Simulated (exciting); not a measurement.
# Core excitons at the Rb L₃ edge of RbBr, part 2 of 2

How far do the exchange and direct terms reshape the Rb L₃ edge of RbBr?

exciting sodium; X-ray absorption, core-level Bethe-Salpeter equation, exchange and statically screened direct term, Tamm-Dancoff, all-electron LAPW+lo LDA.

So far. Step 6 (Exchange alone): Maxima (height): 5.2 eV (0.44), 6.9 eV (0.49), 10.3 eV (0.31), 14.7 eV (0.39) and 16.8 eV (0.33); 1 lower ones aren't listed. The spectrum is that of the independent-particle run within 1 %. Step 7 (Direct term alone): Maxima (height): -0.5 eV (1.00), 4.9 eV (0.27), 8.5 eV (0.23) and 11.5 eV (0.31). The spectrum is that of the singlet run within 1 %.

The database entry behind the starting cell differs from later determinations by our own check (about 0.5 % short), so it need not match the best structure at ambient conditions.

## 9. Coarser mesh

Changed against the first singlet run: k mesh from 3×3×3 to 2×2×2.

input.xml reads:

```
<input>
  <title>RbBr</title>
  <structure speciespath="." autormt="false" epslat="1.0e-5">
    <crystal>
      <basevect>0.0000000000 6.4760914279 6.4760914279</basevect>
      <basevect>6.4760914279 0.0000000000 6.4760914279</basevect>
      <basevect>6.4760914279 6.4760914279 0.0000000000</basevect>
    </crystal>
    <species speciesfile="Rb.xml" rmt="2.464">
      <atom coord="0.0000000000 0.0000000000 0.0000000000"/>
    </species>
    <species speciesfile="Br.xml" rmt="2.300">
      <atom coord="0.5000000000 0.5000000000 0.5000000000"/>
    </species>
  </structure>
  <groundstate do="skip" xctype="LDA_PW" ngridk="3 3 3" rgkmax="7" gmaxvr="14" nempty="8" swidth="0.001" maxscl="100" epsengy="1e-5"/>
  <xs xstype="BSE" ngridk="2 2 2" ngridq="2 2 2" vkloff="0.097 0.273 0.493" rgkmax="7" nempty="38" gqmax="3" lmaxapwwf="5" lmaxemat="3" broad="0.02352" tevout="true">
    <energywindow intv="64.063 65.680" points="439"/>
    <screening screentype="full" nempty="61"/>
    <BSE xas="true" xasspecies="1" xasatom="1" xasedge="L3" bsetype="singlet" nstlxas="1 34"/>
    <qpointset>
      <qpoint>0 0 0</qpoint>
    </qpointset>
    <plan>
      <doonly task="xsgeneigvec"/>
      <doonly task="writepmatxs"/>
      <doonly task="scrgeneigvec"/>
      <doonly task="scrwritepmat"/>
      <doonly task="screen"/>
      <doonly task="scrcoulint"/>
    </plan>
  </xs>
</input>
```

input.xml for the exchange start (cutoff and plan only) reads:

```
  gqmax="2"
  <plan>
    <doonly task="exccoulint"/>
  </plan>
```

input.xml for the last start (plan only) reads:

```
  <plan>
    <doonly task="bse"/>
  </plan>
```

Run with:

```console
> OMP_NUM_THREADS=1 mpirun -n 4 exciting
> OMP_NUM_THREADS=1 mpirun -n 4 exciting
> OMP_NUM_THREADS=4 exciting
```

Numbers of over 12 decimals in the logs are rounded to 6 here.

What it wrote:

```text
| EXCITING SODIUM started for task xsgeneigvec ( 301)                          =
One-shot GS runs for BSE calculations
One-shot GS runs for k+qmt/2 grids
Info(xsgeneigvec): Generating eigenvectors for Q-point      1
Info(xsgeneigvec): Generation of eigenvectors finished
| EXCITING SODIUM started for task writepmatxs ( 320)                          =
Info(writepmatxs): Momentum matrix elements finished
| EXCITING SODIUM started for task scrgeneigvec ( 401)                         =
One-shot GS runs for BSE calculations
One-shot GS runs for k+qmt/2 grids
[...]
Info(setup_bse_block): Setting up RR part of hamiltonian
Info(setup_bse_block): Singlet spin state
Info(bse): Diagonalizing RR Hamiltonian (TDA)
Info(bse): Invoking Lapack routine ZHEEVR
      1088 eigen solutions found in the interval:
         i1=       1 i2=    1088
Info(bse): Writing excition energies and oscillator strengths to text file.
Info(makespectrum_dist): Making spectrum using formula for coupling with time reversed AR basis.
Info(makespectrum_dist): Using formalism for vanishing momentum transfer.
Info(writederived): Writing quantities derived from the macroscopic dielectric function.
Info(bselauncher): Spectrum finished for iqmt=  1
Info(bselauncher): All done for BSE type singlet
```

It took 92 s on 4 MPI ranks of Arm Neoverse V2, shared host.

These settings are cheaper. Against the singlet run the r.m.s. difference is 6 %. The first bright state moves from -1.15 to -1.12 eV. The lowest bare transition of this run lies at 0.99 eV, against 0.50. A coarse mesh samples few band energies, and it inflates the long-range part of the attraction.

| E (eV) | first run | this run |
| --- | --- | --- |
| -6.0 | 0.02 | 0.02 |
| -5.0 | 0.03 | 0.03 |
| -4.0 | 0.05 | 0.05 |
| -3.0 | 0.09 | 0.08 |
| -2.0 | 0.19 | 0.18 |
| -1.0 | 0.67 | 0.60 |
| 0.0 | 0.95 | 0.92 |
| 1.0 | 0.67 | 0.70 |
| 2.0 | 0.45 | 0.49 |
| 3.0 | 0.33 | 0.31 |
| 4.0 | 0.26 | 0.27 |
| 5.0 | 0.27 | 0.28 |
| 6.0 | 0.21 | 0.25 |
| 7.0 | 0.19 | 0.17 |
| 8.0 | 0.20 | 0.20 |
| 9.0 | 0.21 | 0.21 |
| 10.0 | 0.20 | 0.20 |
| 11.0 | 0.28 | 0.28 |
| 12.0 | 0.29 | 0.29 |
| 13.0 | 0.24 | 0.23 |
| 14.0 | 0.19 | 0.20 |
| 15.0 | 0.19 | 0.20 |
| 16.0 | 0.17 | 0.16 |
| 17.0 | 0.16 | 0.19 |
| 18.0 | 0.16 | 0.16 |
| 19.0 | 0.16 | 0.16 |
| 20.0 | 0.14 | 0.16 |
| 21.0 | 0.14 | 0.15 |
| 22.0 | 0.14 | 0.16 |

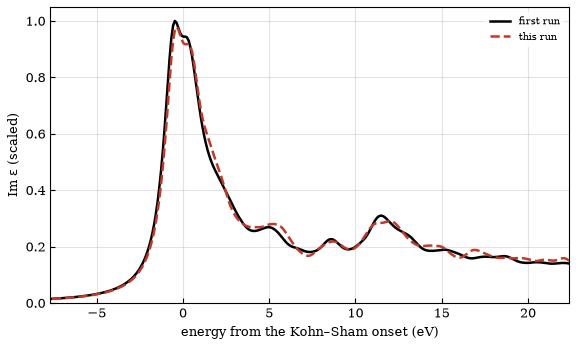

This run beside the first singlet run.

## 10. From independent particles to the full kernel

| level | curve passes 0.15 (eV) | highest maximum (eV) | its height |
| --- | --- | --- | --- |
| IP | 2.8 | 6.9 | 0.49 |
| RPA | 2.8 | 6.9 | 0.49 |
| direct only | -2.2 | -0.5 | 1.00 |
| singlet | -2.2 | -0.5 | 1.00 |

| E (eV) | IP | RPA | direct only | singlet |
| --- | --- | --- | --- | --- |
| -6.0 | 0.01 | 0.01 | 0.02 | 0.02 |
| -5.0 | 0.01 | 0.01 | 0.03 | 0.03 |
| -4.0 | 0.01 | 0.01 | 0.05 | 0.05 |
| -3.0 | 0.01 | 0.01 | 0.09 | 0.09 |
| -2.0 | 0.01 | 0.01 | 0.19 | 0.19 |
| -1.0 | 0.02 | 0.02 | 0.68 | 0.67 |
| 0.0 | 0.03 | 0.03 | 0.95 | 0.95 |
| 1.0 | 0.05 | 0.05 | 0.67 | 0.67 |
| 2.0 | 0.10 | 0.10 | 0.45 | 0.45 |
| 3.0 | 0.16 | 0.16 | 0.33 | 0.33 |
| 4.0 | 0.24 | 0.24 | 0.26 | 0.26 |
| 5.0 | 0.43 | 0.43 | 0.27 | 0.27 |
| 6.0 | 0.42 | 0.42 | 0.21 | 0.21 |
| 7.0 | 0.49 | 0.49 | 0.19 | 0.19 |
| 8.0 | 0.38 | 0.38 | 0.20 | 0.20 |
| 9.0 | 0.27 | 0.27 | 0.21 | 0.21 |
| 10.0 | 0.30 | 0.30 | 0.20 | 0.20 |
| 11.0 | 0.28 | 0.28 | 0.28 | 0.28 |
| 12.0 | 0.24 | 0.24 | 0.29 | 0.29 |
| 13.0 | 0.29 | 0.29 | 0.24 | 0.24 |
| 14.0 | 0.36 | 0.36 | 0.19 | 0.19 |
| 15.0 | 0.37 | 0.37 | 0.19 | 0.19 |
| 16.0 | 0.31 | 0.31 | 0.17 | 0.17 |
| 17.0 | 0.32 | 0.32 | 0.16 | 0.16 |
| 18.0 | 0.28 | 0.28 | 0.16 | 0.16 |
| 19.0 | 0.28 | 0.28 | 0.16 | 0.16 |
| 20.0 | 0.29 | 0.29 | 0.14 | 0.14 |
| 21.0 | 0.27 | 0.27 | 0.14 | 0.14 |
| 22.0 | 0.26 | 0.26 | 0.14 | 0.14 |

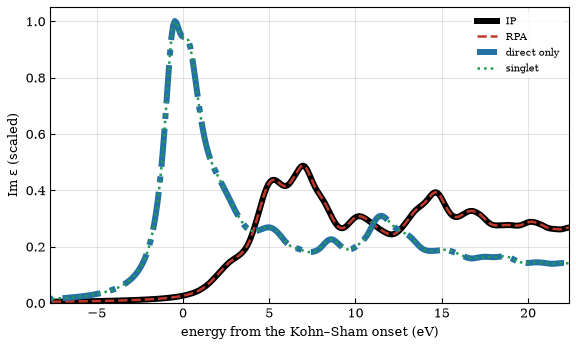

The spectrum at each level.

## 11. Summary of results

```
absorber and edge   : Rb L₃, atom 1
surroundings        : 6 Br at 3.43 Å (octahedral, site symmetry m-3m)
first bright state  : -1.15 eV from the Kohn–Sham onset, on this mesh
highest maximum     : -0.5 eV
cost of the BSE run : 5.5 min on 4 MPI ranks of Arm Neoverse V2, shared host; the last task ran on as many threads
```

Is a core exciton bound? Yes on this mesh: the first bright state (over 5 % of the brightest) lies at -1.15 eV from the Kohn–Sham onset and at -1.65 eV from the lowest bare transition of its own mesh. Changing the half width (eV) from 0.64 to 1.92 alters the spectrum by 33 % r.m.s. Exchange alone changes the independent-particle spectrum by 0.1 % r.m.s. Leaving exchange out of the full kernel changes the spectrum by 0.1 % r.m.s. A mesh of 27 points doesn't converge binding energies, and fine structure above the first lines is partly noise of the mesh. Exchange and the short-range direct term aren't converged in the kernel cutoff. The zero comes from the unshifted 3×3×3 ground-state mesh; it is exact only where the band minimum lies on that mesh. The conduction states carry no spin here, so the exchange coupling to the spinor core hole is only partly held. This core level is treated alone, with no coupling to its spin–orbit partner. The Kohn–Sham onset, 1755 eV, is no photon energy (tabulated edge of the element: 1804 eV): the scale needs a rigid shift. Bands and screening come from semilocal DFT, whose small gap overscreens. Vibrations and energy-dependent lifetimes are left out. The structure is a published determination, not relaxed.

[Banner, clock and machine lines of the logs are left out without a mark of their own.]

[Logs are printed without paths, hosts, clocks, repeated set-up lines and the standing remarks that a program may print on its own settings, such as how far it seeks lower states.]

[Hosts, paths, dates, database ids (printed as entryN), source tags and the programs' standing remarks are cut or masked in the printed files.]
